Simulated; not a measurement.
**H₃O (doublet): inputs that go wrong at distance H1–H2 along a hydrogen transfer = 0.886 Å**

2 inputs are run for H₃O (doublet) as typed; the log has to tell whether the result can be used and what must change.

Method: the settings change from run to run; program: unnamed code, Gaussian basis.

6 further runs of the same task are left out: 6 that didn't finish.

## (1) The system

The geometry derives from fragments relaxed apart (PBE0/def2-TZVP) and kept rigid, so it is no stationary point. A hydrogen atom is moved between rigid fragments.

4 atoms, charge 0, spin multiplicity 2.

Atoms are counted from 1 here; the program's logs count them from 0.

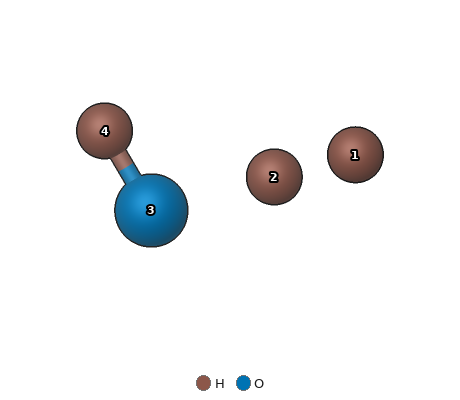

The geometry (hydrogen brown, oxygen blue); atoms are numbered from 1 in the order of the file.

## (2) Try 1

Contents of in.yaml:

```yaml
crystal:
  periodic: [false, false, false]
  atoms:
    - {symbol: H, position_ang: [-2.053083, 0.049803, 0.000000]}
    - {symbol: H, position_ang: [-1.167083, 0.049803, 0.000000]}
    - {symbol: O, position_ang: [0.175917, 0.049803, 0.000000]}
    - {symbol: H, position_ang: [0.427776, -0.890147, 0.000000]}
basis:
  gaussian: {orbitals: 6-31G}
magnetization: {spin_polarized: false, initial_magnetization: 2}
correlation: {method: fic_mrcisd_q, electrons: valence, active_space: {window: {electrons: 3, orbitals: 3}}}
accuracy: high
```

Run with:

```bash
> dft run in.yaml --threads 1 --pin off --events-out ev --progress --plain --max-ram 2393MiB
```

The program printed:

```text
Error: a molecule whose nuclei and cores have a total charge of 11 cannot have a net charge of 0 together with 2 unpaired electrons
```

It took 0.03 s on 1 thread of Arm Neoverse V1, shared host.

Diagnosis: The run was refused. The number of unpaired electrons doesn't fit the electron count. Cure: make charge and initial_magnetization agree.

## (3) Try 2

Contents of in.yaml:

```yaml
crystal:
  periodic: [false, false, false]
  atoms:
    - {symbol: H, position_ang: [-1.086492, 0.026356, 0.000000]}
    - {symbol: H, position_ang: [-0.617620, 0.026356, 0.000000]}
    - {symbol: O, position_ang: [0.093095, 0.026356, 0.000000]}
    - {symbol: H, position_ang: [0.226379, -0.471066, 0.000000]}
basis:
  gaussian: {orbitals: def2-TZVP, point_charges: [{charge: 0.50, position_ang: [4.431, -0.116, 0.843]}]}
magnetization: {spin_polarized: false, initial_magnetization: 1}
correlation: {method: bccd, electrons: valence}
output: {forces: true}
```

The command is unchanged.

The program printed (excerpt; [...] marks lines left out):

```text
Functional definition: HF
  name "HF"
  cite "Fock, Z. Phys. 61, 126 (1930) doi:10.1007/BF01340294"
  parent pbe
[...]
345 factors; integrals over basis functions are off by at most 1.4e-3 eV
[...]
mean field -2052.30022307 eV, -75.4206420989 hartree, gradient 2.0e-6 eV, S^2 0.750000; 0 other end points of the search recorded, 0 dependent functions left out
1 core orbitals not correlated: weight in the atoms' cores, before any rotation towards them, 1.000 or more for the frozen orbitals, at most 0.000 for the correlated occupied ones
reference -2052.30022307 eV, -75.4206420989 hartree; 5, 4 occupied and 43, 44 virtual orbitals, 345 factors
second order -6.74017080 eV of doubles, -0.04693360 eV of singles
cycle   1  -6.95445822 eV  change   -1.7e-1 eV  update   3.2e-2
[...]
cycle   9  -7.05005165 eV  change   -2.1e-6 eV  update   4.2e-6
[...]
Total energy: -2059.35027473 eV, -75.6797267184 hartree
Atom 0 at    -1.086492     0.026356     0.000000 Å, force   -41.965857    -0.359400     0.003776 eV/Å
Atom 1 at    -0.617620     0.026356     0.000000 Å, force    -0.902141     1.591883    -0.009948 eV/Å
Atom 2 at     0.093095     0.026356     0.000000 Å, force     2.778585   143.867854     0.048239 eV/Å
Atom 3 at     0.226379    -0.471066     0.000000 Å, force    40.090195  -145.125392    -0.042622 eV/Å
Dipole moment:     0.061108    -0.243910    -0.003467 e Å
```

Wall time 2.8 s (1 thread of Arm Neoverse V1, shared host).

**Diagnosis.** The run converged, which proves nothing about the input. The coordinates are scaled by the bohr-ångström factor. The shortest distance is 0.47 Å, against 0.89 Å in the geometry of step 1. Its energy belongs to another geometry. Fix: restore the coordinates in ångström.

## (4) How the runs ended

| try | level | ended | cause | time |
| --- | --- | --- | --- | --- |
| 1 | MRCISD+Q(3,3)/6-31G | refused | the number of unpaired electrons doesn't fit the electron count | 0.03 s |
| 2 | BCCD on ROHF/def2-TZVP | converged | the coordinates are scaled by the bohr-ångström factor | 2.8 s |

1 refused, 1 converged. The input that converges on a wrong geometry or spin is the dangerous one: no error points at it, so geometry and ⟨S²⟩ have to be checked.
